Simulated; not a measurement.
## Ga₂O₃: single-point calculation

Ga₂O₃ (C2/m, 10 atoms in the cell), computed with DFT PBE, scalar-relativistic, plane waves, PAW, no spin polarisation.

The structure derives from a Materials Project entry. Figures and captions count atoms from 1; the log counts them from 0 in places.

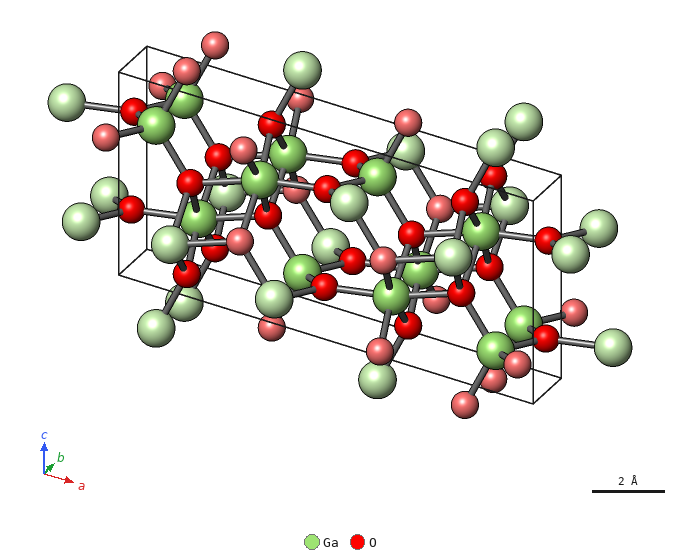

Figure 1. The structure as given in the input (ball-and-stick view of the cell 2 times as large as that of the calculation, set on its symmetry axes, seen slightly off an axis; neighbours outside the cell are drawn fainter).

### Input
```yaml
crystal:
  lattice:
    - [6.14023671, -1.52378368, 0.0]
    - [6.14023671, 1.52378368, 0.0]
    - [-1.38413089, 0.0, 5.65034886]
  atoms:
    - { symbol: Ga, position: [0.3411617, 0.3411617, 0.68526966] }
    - { symbol: Ga, position: [0.6588383, 0.6588383, 0.31473034] }
    - { symbol: Ga, position: [0.9095256, 0.9095256, 0.205214] }
    - { symbol: Ga, position: [0.0904744, 0.0904744, 0.794786] }
    - { symbol: O, position: [0.50353087, 0.50353087, 0.74333591] }
    - { symbol: O, position: [0.49646913, 0.49646913, 0.25666409] }
    - { symbol: O, position: [0.82662894, 0.82662894, 0.43676984] }
    - { symbol: O, position: [0.17337106, 0.17337106, 0.56323016] }
    - { symbol: O, position: [0.16450498, 0.16450498, 0.10915408] }
    - { symbol: O, position: [0.83549502, 0.83549502, 0.89084592] }
basis:
  ecutwfc: 420
kpoints:
  mp_grid: { grid: [6, 6, 4] }
hamiltonian:
  xc: pbe
scf:
  occupations: { method: gaussian, width: 0.1 }
output:
  forces: true
  stress: true
  eigenvalues: true
```

Machine: 8 threads of Intel Xeon @ 2.50GHz (Skylake/Cascade Lake), 189 GiB of memory available, shared host.

Launch command:
```bash
dft run input.yaml --threads 8 --pin off --max-ram 20480MiB --backend cpu --events-out ev --progress --plain --runs-dir out
```

### What the program printed
```
basis.fft_grid_basis auto: the FFT boxes are laid along the combinations [[1, -1, 0], [0, 1, 0], [0, 0, 1]] of the cell's own vectors, 3.048, 6.326 and 5.817 Å long. The dense box has 24×45×40 points. Along the cell's own vectors, as sized, it would have 45×45×40, 1.88 times as many. Of the 4 symmetry operations that the crystal satisfies within crystal.symmetry.tolerance (time reversal apart; of a slab, those that keep its plane) the dense box along the cell's own vectors carries 4, and the one as laid loses 2 of those. basis.fft_grid_basis: typed keeps the cell's own vectors: state it where this run's energies or levels are differenced outside the engine with another run's, or held beside a run that keeps those vectors.
Engine: dft, x86_64-unknown-linux-gnu
Pseudopotentials: kind: paw
Pseudopotential: Ga, paw, valence charge 13, recommended cutoff 420 eV (normal), Ga.paw
Pseudopotential: O, paw, valence charge 6, recommended cutoff 420 eV (normal), O.paw
Functional definition: PBE
  parameter kappa = 0.804
  parameter beta = 0.06672455060314922
  exchange = pbe_x(kappa = kappa, mu = beta*pi^2/3)
  correlation = pbe_c(beta = beta)
Crystal: 10 atoms, lattice volume = 105.734 Å³
Basis set: ecut = 420 eV, 2047 PW (Γ), FFT grids on a1−a2, a2, a3, exchange–correlation on 48×90×80 points (8 copies of the dense FFT grid, shifted against one another)
Bands: 54, of which v1, the nominal top of the filled ones, is band 44 counted from 1 (43 counted from 0)
Symmetry: 4 space group operations
Space group: C2/m (ITA 12), of the structure as read, at distance tolerance 4.7e-5 Å
k-points: 47 of 144
Non-local potential: Ga, projectors of the file, l = 0: 2, l = 1: 2, l = 2: 3, l = 3: 1
Non-local potential: O, projectors of the file, l = 0: 2, l = 1: 2, l = 2: 1
PAW form: soft (Blöchl's): semilocal exchange-correlation on the pseudo side does not see the compensation charge
PAW one-centre angular grid: Ga, 590 points (default); XC on 64 Gauss nodes
PAW one-centre angular grid: O, 110 points (default); XC on 64 Gauss nodes
Initial density: superposition of atomic densities (neutral atoms: chi_scale 0, normalization atom), corrected by the library's trained network
Initial wavefunctions: pseudopotential atomic-orbital guess
Functional: x = pbe(κ = 0.804, μ = 0.2195149727645171), c = pbe(β = 0.06672455060314922)
SCF iter   1: F=—  HF=-18540.038536 eV  |F-HF|=—  |Δ(HF+E_count)|=         —  Δρ=1.11e-3  dr2=4.15e-4  ethr=1.77e-3  ⟨swp⟩=5.8  Hψ=9217  notcnv=0  defer=23
preconditioner: auto → Resta (q_TF=auto, 2.646 Å⁻¹)  ε∞=4.7  [insulator: Δε(μ)=2.312 eV  Ē_g=17.728 eV  σ=0.100 eV  W_gap=1.00  n_scr=34 (ndim 8)  ℏωp=33.9 eV  f_vac=0.015  D(μ)=0.00/eV (n_scr^D=0)  ε∞_Penn≈4.7]
SCF iter   2: F=—  HF=-18540.039564 eV  |F-HF|=—  |Δ(HF+E_count)|=   1.03e-3  Δρ=5.88e-4  dr2=1.32e-4  ethr=4.72e-7  ⟨swp⟩=2.8  Hψ=5260  notcnv=0  defer=36
SCF iter   3: F=—  HF=-18540.040008 eV  |F-HF|=—  |Δ(HF+E_count)|=   4.44e-4  Δρ=2.16e-4  dr2=3.54e-5  ethr=1.50e-7  ⟨swp⟩=2.0  Hψ=4416  notcnv=0  defer=1
automatic band count: iteration 3 solves 52 bands in place of 54: the levels show a gap, and the empty bands left out lie too high to hold charge; the band table lists the bands solved (type scf.n_extra_bands for more)
SCF iter   4: F=—  HF=-18540.040112 eV  |F-HF|=—  |Δ(HF+E_count)|=   1.04e-4  Δρ=6.15e-5  dr2=3.55e-6  ethr=4.02e-8  ⟨swp⟩=2.0  Hψ=4134  notcnv=0  defer=1
SCF iter   5: F=—  HF=-18540.040115 eV  |F-HF|=—  |Δ(HF+E_count)|=   2.71e-6  Δρ=2.75e-5  dr2=7.95e-7  ethr=4.03e-9  ⟨swp⟩=2.0  Hψ=3410  notcnv=0  defer=1
SCF iter   6: F=—  HF=-18540.040115 eV  |F-HF|=—  |Δ(HF+E_count)|=   4.24e-7  Δρ=1.49e-5  dr2=1.76e-7  ethr=9.04e-10  ⟨swp⟩=2.0  Hψ=4382  notcnv=0  defer=1
SCF iter   7: F=-18540.040115 eV  HF=-18540.040115 eV  |F-HF|=7.92e-9  |Δ(HF+E_count)|=   3.27e-8  Δρ=3.86e-6  dr2=1.00e-8  ethr=1.14e-10  ⟨swp⟩=6.7  Hψ=9425  notcnv=0
SCF 1 converged in 7 iterations: F = -18540.040115 eV  dr2 = 1.00e-8
  greatest PAW one-centre occupation: 0.998 electrons in one spin orbital (limit 2), on the Ga atom at site 1 (counted from 0), in its partial waves of l = 2
```

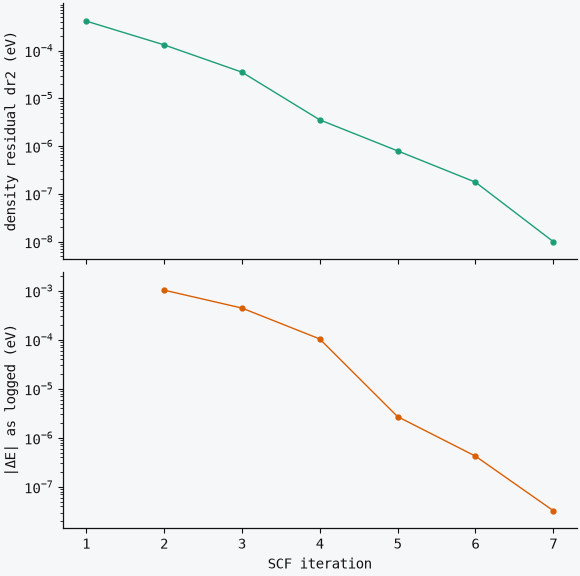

Figure 2. Convergence of the self-consistent field: density residual dr2 and size of the energy change against the SCF iteration. The residual falls at every step.

```
SCF converged after 7 iterations
Free energy (F): -18540.040115 eV
Harris-Foulkes:  -18540.040115 eV  (|F-HF|=7.92e-9)
Internal energy: -18540.040115 eV  (E = F + TS)
E sigma→0 (E₀):  -18540.040115 eV
Fermi energy:    9.211587 eV
--- Per-component energies (eV) ---
  E_band       = -104.065894
  E_kinetic    = 1520.483755
  E_local      = -9133.621481  (includes V_loc(G=0)·N_el)
  E_nonlocal   = 2021.305304
  E_hartree    = 4100.831434
  E_xc         = -712.651449
  E_vxc        = -790.451083  (∫ρ·V_xc dr)
  E_paw        = -8942.494920  (= ΣΔE_a)
  E_vpaw       = -1923.461539  (= ΣTr[D̂ρ^β])
  E_aug_tail   = 0.014347  (compensation charges beyond the density's cutoff)
  E_ewald      = -7393.907106
  E_smearing   = -0.000000  (= −TS)
  E_closure    = 0.000000  (closes the sum)
  Σ components = -18540.040115   (vs F -18540.040115, Δ=0.00e0)
--- Forces (eV/Å), atoms counted from 1 ---
  atom   1  Ga     0.02825260    -0.00000000     0.04805172
  atom   2  Ga    -0.02825260     0.00000000    -0.04805172
  atom   3  Ga     0.02058813     0.00000000    -0.01977868
  atom   4  Ga    -0.02058813    -0.00000000     0.01977868
  atom   5  O     -0.00444886     0.00000000    -0.02235576
  atom   6  O      0.00444886     0.00000000     0.02235576
  atom   7  O      0.01187638    -0.00000000     0.01612995
  atom   8  O     -0.01187638     0.00000000    -0.01612995
  atom   9  O      0.15170126    -0.00000000     0.01430720
  atom  10  O     -0.15170126     0.00000000    -0.01430720
  max |Σ_I F_I| component: 5.20e-18 eV/Å
--- Stress (GPa, compression-positive) ---
        6.644928       0.000000       0.120243
        0.000000       6.993935      -0.000000
        0.120240      -0.000000       6.588073
  P = ⅓ Tr σ = 6.7423 GPa (67.423 kbar)
--- Band table (eV; the first three rows and the last of 47) ---
  k-point 0: bands = ["-10.8062", "-9.6458", "-9.6335", "-9.5342", "-9.0629", "-9.0476", "-4.9003", "-4.8631", "-4.8580", "-4.8087", "-4.6921", "-4.6873", "-4.6757", "-4.6699", "-4.6154", "-4.4893", "-4.4859", "-4.4793", "-4.4469", "-4.4396", "-4.4179", "-4.4117", "-4.3627", "-4.2699", "-4.1201", "-4.0728", "1.0832", "2.1503", "3.3077", "3.9166", "4.5706", "5.4349", "5.5053", "5.8541", "6.0815", "6.1991", "6.4275", "6.4722", "7.1126", "7.3712", "7.3736", "7.5772", "7.7739", "8.0419", "10.3674", "13.6835", "14.7260", "14.7621", "15.8062", "16.7347", "17.3708", "17.4962"]
  k-point 1: bands = ["-10.7018", "-9.8436", "-9.6381", "-9.4520", "-9.1259", "-9.0052", "-4.8836", "-4.8651", "-4.8596", "-4.8054", "-4.7762", "-4.7090", "-4.6711", "-4.6478", "-4.6074", "-4.5067", "-4.4999", "-4.4854", "-4.4849", "-4.4305", "-4.4159", "-4.3903", "-4.3609", "-4.2340", "-4.2238", "-3.8910", "1.3537", "2.4231", "3.0148", "3.9373", "4.7115", "5.4358", "5.6501", "5.7345", "6.0524", "6.0628", "6.2300", "6.4686", "6.8500", "7.1728", "7.3899", "7.4913", "7.6002", "7.7977", "11.3060", "13.8470", "14.4826", "14.9555", "15.6433", "16.5467", "17.3424", "17.8213"]
  k-point 2: bands = ["-10.5412", "-10.0637", "-9.6449", "-9.3929", "-9.1505", "-9.0093", "-4.8663", "-4.8617", "-4.8529", "-4.8402", "-4.7833", "-4.7733", "-4.6505", "-4.6167", "-4.6115", "-4.5312", "-4.5295", "-4.4983", "-4.4626", "-4.4558", "-4.4142", "-4.3595", "-4.3564", "-4.2784", "-4.1986", "-3.7916", "1.9672", "2.1922", "3.0524", "3.8040", "4.8427", "5.3724", "5.5390", "5.8303", "6.0447", "6.0576", "6.1616", "6.4933", "6.5449", "6.6535", "7.4045", "7.4194", "7.5571", "7.7617", "12.7350", "12.8824", "14.7037", "15.2069", "15.7902", "15.8612", "17.8818", "17.9425"]
  k-point 46: bands = ["-10.4118", "-9.9849", "-9.8134", "-9.4817", "-9.2187", "-8.9402", "-4.8816", "-4.8712", "-4.8697", "-4.8529", "-4.8020", "-4.7999", "-4.6765", "-4.6432", "-4.6183", "-4.6140", "-4.5312", "-4.5281", "-4.4806", "-4.4766", "-4.4123", "-4.3995", "-4.3577", "-4.3229", "-3.8218", "-3.6462", "2.3845", "2.6548", "2.8603", "3.4069", "4.4521", "4.9260", "5.1509", "5.3965", "5.6815", "5.9149", "6.2627", "6.8233", "7.1644", "7.3426", "7.4160", "7.4435", "7.4614", "8.0553", "13.1533", "13.2979", "14.2029", "14.5223", "15.0398", "15.6735", "17.7767", "18.2171"]
```

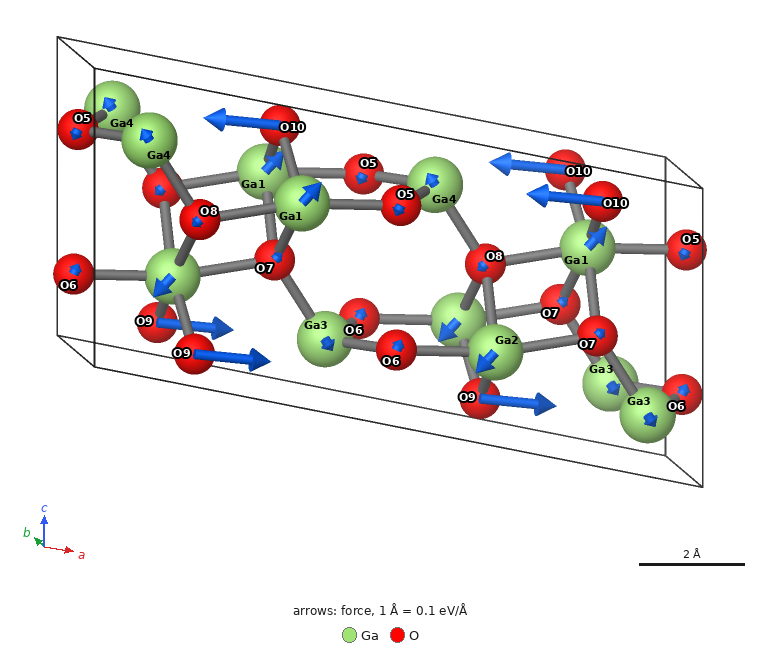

Figure 3. Forces on the atoms as blue arrows (ball-and-stick view of the cell 2 times as large as that of the calculation, set on its symmetry axes, seen slightly off an axis; atoms are numbered from 1 in the order of the input). The largest act on O9, O10 (0.15 eV/Å); Ga1, Ga2 (0.06 eV/Å). The geometry is not a stationary point of this energy.

### Results in brief

| quantity | value |
| --- | --- |
| outcome | converged |
| space group (tolerance 0.01 Å) | C2/m (12) |
| electrons treated | 88 |
| free energy | −18540.0401 eV |
| Fermi energy | 9.212 eV |
| gap on the k-point mesh | 2.31 eV |
| pressure | 6.74 GPa |
| largest force (length of the vector) | 0.152 eV/Å |
| wall time | 3.7 s (CPU time 24 s) |
| peak memory | 0.7 GiB |

### Notes

The cell is under a pressure of 6.7 GPa at this level, so it is not at its equilibrium volume.
